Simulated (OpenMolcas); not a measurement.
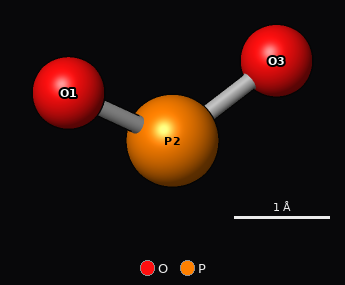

*The structure (ball-and-stick view, seen at a tilt; atoms are numbered from 1 in the order of the input).*

Bond lengths as drawn: O–P 1.46 Å.

# Single-point calculation of PO2 (charge +1)

System: PO2 (phosphorus dioxide), charge +1.
Method: B2PLYP/STO-3G, RKS (OpenMolcas 26.06).

The geometry is that of the parent species in another charge or spin state. The geometry comes from this level: GFN2-xTB.

Output
```
--- Start Module: gateway ---

                                              &GATEWAY

                       available to each process: 1.9 GB of memory, 1 thread

 Basis Set     1 Label: O.STO-3G
 Basis set is read from library:.
 basistype.tbl is not found

 Basis Set     2 Label: P.STO-3G
 Basis set is read from library:.
 basistype.tbl is not found

 Basis Set     3 Label: O.STO-3G
 Basis set is read from library:.
 basistype.tbl is not found

++    Symmetry information:
      ---------------------

                    Character Table for C1

                             E
                    a        1  x, y, xy, Rz, z, xz, Ry, yz, Rx, I
--

++    Basis set information:
      ----------------------

      Basis set label: O.STO-3G.........

      Electronic valence basis set:
      ------------------
      Associated Effective Charge   8.000000 au
      Associated Actual Charge      8.000000 au
      Nuclear Model: Point charge

      Shell  nPrim  nBasis  Cartesian Spherical Contaminant
         s       6       2        X
         p       3       1        X

      Basis set label: P.STO-3G.........

      Electronic valence basis set:
      ------------------
      Associated Effective Charge  15.000000 au
      Associated Actual Charge     15.000000 au
      Nuclear Model: Point charge

      Shell  nPrim  nBasis  Cartesian Spherical Contaminant
         s       9       3        X
         p       6       2        X

      Basis set label: O.STO-3G.........

      Electronic valence basis set:
      ------------------
      Associated Effective Charge   8.000000 au
      Associated Actual Charge      8.000000 au
      Nuclear Model: Point charge

      Shell  nPrim  nBasis  Cartesian Spherical Contaminant
         s       6       2        X
         p       3       1        X
--

++    Molecular structure info:
      -------------------------

                    ************************************************
                    **** Cartesian Coordinates / bohr, angstrom ****
                    ************************************************

     Center  Label                x              y              z                     x              y              z
        1      O1               0.626841       2.317390       0.600309              0.331710       1.226310       0.317670
        2      P2              -0.763336       0.145566      -0.400868             -0.403940       0.077030      -0.212130
        3      O3               0.136495      -2.462956      -0.199442              0.072230      -1.303340      -0.105540

                    ***************************************
                    *    InterNuclear Distances / bohr    *
                    ***************************************

               1 O1            2 P2            3 O3
    1 O1       0.000000
    2 P2       2.766183        0.000000
    3 O3       4.871524        2.766704        0.000000

                    *******************************************
                    *    InterNuclear Distances / angstrom    *
                    *******************************************

               1 O1            2 P2            3 O3
    1 O1       0.000000
    2 P2       1.463801        0.000000
    3 O3       2.577899        1.464077        0.000000

                    **************************************
                    *    Valence Bond Angles / degree    *
                    **************************************
                          Atom centers                 Phi
                      1 O1       2 P2       3 O3       123.40
--

            Nuclear Potential Energy             99.89155785 au

--- Stop Module: gateway /rc=_RC_ALL_IS_WELL_ ---

--- Start Module: seward ---

                                              &SEWARD

                       available to each process: 1.9 GB of memory, 1 thread

               SEWARD will generate:
                  Multipole Moment integrals up to order  2
                  Kinetic Energy integrals
                  Nuclear Attraction integrals (point charge)
                  One-Electron Hamiltonian integrals
                  Velocity integrals
                  Orbital angular momentum around ( -0.1816   0.0346  -0.0954 )
                  Velocity quadrupole around ( -0.1816   0.0346  -0.0954 )
                  Two-Electron Repulsion integrals

                   Integrals are discarded if absolute value <: 1.00E-14
                   Integral cutoff threshold is set to       <: 1.00E-16

            Nuclear Potential Energy             99.89155785 au

      Basis set specifications :
      Symmetry species         a
      Basis functions           19

--- Stop Module: seward /rc=_RC_ALL_IS_WELL_ ---

--- Start Module: scf ---

                                                &SCF

                       available to each process: 1.9 GB of memory, 1 thread

 ###############################################################################
 ###     Minimized-density-differences option turned off!                    ###
 ###############################################################################
++    Input section:
      --------------

      Header of the integral files:

      Cartesian coordinates in angstrom:
      -----------------------------------------------------
      No.  Label        X            Y            Z
      -----------------------------------------------------
       1   O1         0.33171000   1.22631000   0.31767000
       2   P2        -0.40394000   0.07703000  -0.21213000
       3   O3         0.07223000  -1.30334000  -0.10554000
      -----------------------------------------------------
      Nuclear repulsion energy =   99.89155785
--

++    Orbital specifications:
      -----------------------

      Symmetry species               1
                                     a
      Frozen orbitals                0
      Aufbau                        15
      Start temperature = 0.500
      End temperature   = 0.010
      Temperature Factor= 0.460
      Deleted orbitals               0
      Total number of orbitals      19
      Number of basis functions     19
--

      Molecular charge                           1.000

      Numerical integration parameters
      --------------------------------
      Radial quadrature type:                         MHL
      Size of radial grid:                            99
      Lebedev angular grid:                           41
      Angular grid pruned with the crowding factor:  1.00E+10
                                 and fading factor:  1.00E+01
      Screening threshold for integral computation:   1.00E-11
      Radial quadrature accuracy:                     1.00E-25
      Maximum batch size:                             128
      AO values are stored on disk
      The same grid will be used for all iterations.

      DFT functional specifications
      -----------------------------
      Using Libxc version: 6.2.2
      Please cite the following reference:
      S. Lehtola, C. Steigemann, M. J.T. Oliveira, and M. A.L. Marques.,  SoftwareX 7, 1–5 (2018) doi:10.1016/j.softx.2017.11.002

      * Becke 88
        - A. D. Becke.,  Phys. Rev. A 38, 3098 (1988) doi:10.1103/PhysRevA.38.3098
      * Lee, Yang & Parr
        - C. Lee, W. Yang, and R. G. Parr.,  Phys. Rev. B 37, 785 (1988) doi:10.1103/PhysRevB.37.785
        - B. Miehlich, A. Savin, H. Stoll, and H. Preuss.,  Chem. Phys. Lett. 157, 200 (1989) doi:10.1016/0009-2614(89)87234-3

++    Optimization specifications:
      ----------------------------

      SCF Algorithm: Conventional
      D(i)-D(i-1) density differences are used
      Number of density matrices in core                 5
      Maximum number of NDDO SCF iterations            400
      Maximum number of HF SCF iterations              400
      Threshold for SCF energy change             1.00E-10
      Threshold for density matrix                1.00E-07
      Threshold for Fock matrix                   1.00E-07
      Threshold for linear dependence             1.00E-09
      Threshold at which DIIS is turned on        1.50E-01
      Maximum depth in the DIIS procedure                5
      Maximum depth in the BFGS Hessian update          30
      Threshold at which QNR/C2DIIS is turned on  7.50E-02
      Threshold for Norm(delta) (QNR/C2DIIS)      1.00E-05
      All orbitals punched on: SCFORB
--

      Input vectors read from INPORB
      Orbital file label: *Guess orbitals

++ Convergence information
                                   B2PLYP_SCF iterations: Energy and convergence statistics

Iter     Tot. B2PLYP_SCF One-elec.       Two-elec.     Energy      Max Dij or  Max Fij      DNorm      TNorm      AccCon     Time
         Energy          Energy          Energy        Change      Delta Norm                                                in Sec.
   1  -482.317057872  -878.873388635   296.664772915   0.00E+00    7.33E-02*   1.30E+00*    8.88E+00   9.05E+01   None         0.
   2  -483.885337110  -879.270592957   295.493697998  -1.57E+00*   2.23E-01*   1.05E-01*    3.56E+00   9.01E+01   EDIIS        0.
   3  -484.542165133  -879.124481276   294.690758295  -6.57E-01*   2.27E-01*   7.99E-02*    2.09E+00   9.02E+01   EDIIS        0.
   4  -484.784470383  -879.045213535   294.369185303  -2.42E-01*   5.86E-01*   1.53E-01*    1.95E+00   8.98E+01   EDIIS        0.
   5  -484.753737224  -879.384945839   294.739650767   3.07E-02*   6.82E-02*   1.03E-01*    2.21E+00   9.03E+01   EDIIS        0.
   6  -485.025500555  -879.122647797   294.205589394  -2.72E-01*   1.12E-01*   2.75E-02*    7.72E-01   9.00E+01   EDIIS        0.
   7  -485.021862972  -879.153051225   294.239630405   3.64E-03*   2.79E-02*   1.53E-02*    4.36E-01   9.01E+01   EDIIS        0.

       Fermi aufbau procedure completed!
      nOcc=   15

   8  -485.030061424  -879.119740640   294.198121368  -8.20E-03*   5.95E-02*   1.58E-02*    1.31E-01   9.00E+01   c2DIIS       0.
   9  -485.026608177  -879.108405724   294.190239698   3.45E-03*   1.47E-01*   3.16E-02*    2.21E-01   9.00E+01   QNRc2DIIS    0.
  10  -484.996288117  -879.119690715   294.231844750   3.03E-02*   1.10E-01*   9.40E-02*    6.35E-01   9.00E+01   QNRc2DIIS    0.
  11  -485.030632483  -879.116414874   294.194224543  -3.43E-02*   2.64E-03*   1.59E-03*    4.74E-01   9.00E+01   QNRc2DIIS    0.
  12  -485.030647234  -879.114413722   294.192208640  -1.48E-05*   1.28E-03*   8.23E-04*    1.43E-02   9.00E+01   QNRc2DIIS    0.
  13  -485.030649707  -879.113230470   294.191022915  -2.47E-06*   1.23E-03*   3.98E-04*    7.30E-03   9.00E+01   QNRc2DIIS    0.
  14  -485.030650727  -879.112981632   294.190773057  -1.02E-06*   2.56E-04*   8.88E-05*    5.52E-03   9.00E+01   QNRc2DIIS    0.
  15  -485.030650808  -879.113052043   294.190843387  -8.15E-08*   2.33E-05*   4.74E-06*    1.49E-03   9.00E+01   QNRc2DIIS    0.
  16  -485.030650809  -879.113055656   294.190846999  -5.10E-10*   1.56E-05*   1.93E-06*    1.13E-04   9.00E+01   QNRc2DIIS    0.
  17  -485.030650809  -879.113055846   294.190847189  -9.96E-11    1.61E-06    4.43E-07*    7.45E-05   9.00E+01   QNRc2DIIS    0.
  18  -485.030650809  -879.113055983   294.190847326  -4.55E-12    5.68E-06    3.13E-07*    7.38E-06   9.00E+01   QNRc2DIIS    0.
  19  -485.030650809  -879.113056159   294.190847502  -6.25E-12    5.83E-07    8.63E-08     2.58E-05   9.00E+01   QNRc2DIIS    0.

       Convergence after  19 Iterations
--

 *****************************************************************************************************************************
 *                                             SCF/KS-DFT Program, Final results                                             *
 *                                                       Final Results                                                       *
 *****************************************************************************************************************************

::    Total KS-DFT energy                            -485.0306508089
      One-electron energy                            -879.1130561593
      Two-electron energy                             294.1908475023
      Nuclear repulsion energy                         99.8915578481
      Kinetic energy (interpolated)                   477.4934594589
      Virial theorem                                    1.0157849101
      Total spin, S(S+1)                                0.0000000000
      Total spin, S                                     0.0000000000
      Max non-diagonal density matrix element           0.0000009099
      Max non-diagonal Fock matrix element              0.0000000376

      All orbitals with orbital energies smaller than  E(LUMO)+0.5 are printed

++    Molecular orbitals:
      -------------------

      Title: RKS-DFT orbitals

      Molecular orbitals for symmetry species 1: a

          Orbital            1         2         3         4         5         6         7         8         9        10
          Energy          -77.8926  -19.8942  -19.8941   -7.2687   -5.2705   -5.2645   -5.2636   -1.5126   -1.4487   -0.8744
          Occ. No.          2.0000    2.0000    2.0000    2.0000    2.0000    2.0000    2.0000    2.0000    2.0000    2.0000

          Orbital           11        12        13        14        15        16        17        18
          Energy           -0.7632   -0.7577   -0.7281   -0.6256   -0.6230   -0.3713   -0.2430    0.0196
          Occ. No.          2.0000    2.0000    2.0000    2.0000    2.0000    0.0000    0.0000    0.0000

--

++    Molecular charges:
      ------------------

      Mulliken charges per centre and basis function type
      ---------------------------------------------------

                O1      P2      O3
      1s       3.9619  5.3795  3.9619
      2px      1.1768  2.8263  1.2817
      2pz      1.4394  2.8249  1.5296
      2py      1.5614  2.6906  1.3661
      Total    8.1395 13.7213  8.1392

      N-E     -0.1395  1.2787 -0.1392

      Total electronic charge=   30.000000

      Total            charge=    1.000000
--

++    Molecular properties:
      ---------------------

      Charge (e):
                      =    1.0000
      Dipole Moment (debye):
      Origin of the operator (angstrom)=   -0.0961    0.0183   -0.0505
                   X= -1.5768E+00               Y=  3.0028E-01               Z= -8.2812E-01           Total=  1.8062E+00
      Center of Charge (angstrom)
                     X=   -0.42438200               Y=    0.08084143               Z=   -0.22287482
      Quadrupole Moment (debye*angstrom):
      Origin of the operator (angstrom)=   -0.0961    0.0183   -0.0505
                  XX= -1.6162E+01              XY= -4.1645E-01              XZ=  2.3934E-01              YY= -1.9682E+01
                  YZ= -5.6104E-01              ZZ= -1.6616E+01
      In traceless form (debye*angstrom)
                  XX=  1.9875E+00              XY= -6.2468E-01              XZ=  3.5900E-01              YY= -3.2932E+00
                  YZ= -8.4155E-01              ZZ=  1.3057E+00
--

--- Stop Module: scf /rc=_RC_ALL_IS_WELL_ ---
--- Module scf spent 3 seconds ---

--- Start Module: mbpt2 ---

                                               &MBPT2

                       available to each process: 1.9 GB of memory, 1 thread

 ###############################################################################
 ###    WARNING: MP2 implementation intended for RHF references only         ###
 ###############################################################################
MBPT2 WARNING: Reference function according to RunFile:KS-DFT
I'll assume you know what you're doing and continue

WARNING!
Default frozen orbitals as non valence orbitals is overwritten by user input.
Default values:   7

      Cartesian coordinates in angstrom:
      -----------------------------------------------------
      No.  Label        X            Y            Z
      -----------------------------------------------------
       1   O1         0.33171000   1.22631000   0.31767000
       2   P2        -0.40394000   0.07703000  -0.21213000
       3   O3         0.07223000  -1.30334000  -0.10554000
      -----------------------------------------------------
      Nuclear repulsion energy =   99.89155785

      Contents of RUNFILE file:
      -------------------------

      Symmetry species                           1
                                                 a
      Number of basis functions                 19
      Frozen occupied orbitals                   7
      Active occupied orbitals                   8
      Active external orbitals                   4
      Deleted external orbitals                  0

      Reference numbers of frozen occupied orbitals according to the original input sequence
      symmetry species 1                        1  2  3  4  5  6  7

      Energies of the active occupied orbitals

      symmetry species 1                    -1.512629     -1.448719     -0.874371     -0.763166     -0.757696
                                            -0.728149     -0.625645     -0.623041

      Energies of the active external orbitals

      symmetry species 1                    -0.371304     -0.243028      0.019594      0.179191

      ********************************************************************************************************
      *                                               Results                                                *
      ********************************************************************************************************

 Conventional algorithm used...

       SCF energy                           =     -485.0306508089 a.u.
       Second-order correlation energy      =       -0.4139391139 a.u.

       Total energy                         =     -485.4445899229 a.u.
       Reference weight ( Cref**2 )         =        0.68060

::    Total MBPT2 energy                             -485.4445899229

       Zeroth-order energy (E0)             =     -196.2716047570 a.u.

       Shanks-type energy S1(E)             =     -485.4451841608 a.u.

       Data processing and timing information:

       Section                                              time(sec)
                                                          CPU  Elapsed

      Input data processing                              0.03      0.03
      Transformation of integrals                        0.01      0.01
      MBPT2 calculations (BJAI)                          0.00      0.00
      Total MBPT2 calculations                           0.04      0.04

--- Stop Module: mbpt2 /rc=_RC_ALL_IS_WELL_ ---

.##################.
.# Happy landing! #.
.##################.

    Timing: Wall=4.16 User=3.02 System=1.13
```

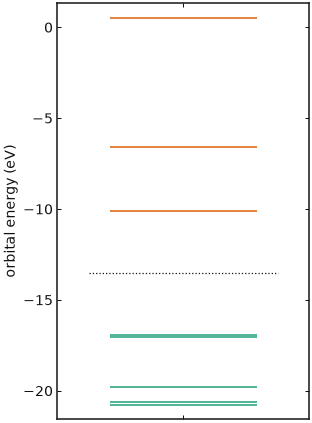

*Orbital energies near the frontier; the dotted line parts filled from empty levels, and levels within 0.02 eV of each other stand side by side.*

Highest filled −16.95 eV, lowest empty −10.10 eV, 6.85 eV apart.

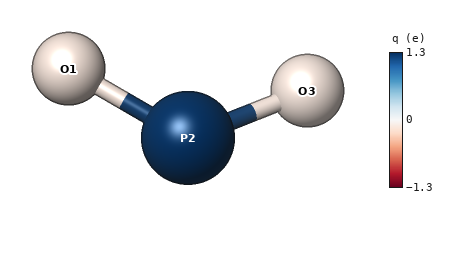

*Mulliken charges, as the colour of each atom (ball-and-stick view, seen at a tilt; atoms are numbered from 1 in the order of the input).*

By element: O −0.14 and P +1.28 e.

This output came from the following input.

Input
```
* O2P Kohn-Sham DFT
>>> EXPORT MOLCAS_PRINT=2

&GATEWAY
  BasLib
  $CurrDir
  Coord
  3
  bohr
  O      0.62684105     2.31739004     0.60030930
  P     -0.76333597     0.14556560    -0.40086760
  O      0.13649492    -2.46295565    -0.19944170
  Basis
  STO-3G
  Group
  NoSym

&SEWARD
  GridInput
  Grid=UltraFine
  End of Grid

&SCF
  Charge
  1
  KSDFT
  B2PLYP_SCF
  Thresholds
  1e-10 1e-07 1e-07 1e-05
  PrOrbitals
  1 1

&MBPT2
  Frozen
  7
```

Launched with:
```bash
export MOLCAS_MEM=1860
pymolcas test.inp > test.log
```

Results in brief

```tsv
quantity	value
outcome	converged
total energy	−485.142414 hartree
SCF energy	−485.030651 hartree
correlation energy	−0.413939 hartree
basis functions	19
HOMO	−16.95 eV
LUMO	−10.10 eV
hardware	1 thread of Arm Neoverse V1, 24 GiB of memory available, shared host
wall time	4.5 s
peak memory	0.37 GiB
```

Notes

The record of the run, not the program, notes: the program prints the second-order term unscaled; the energy takes 0.27 of it.
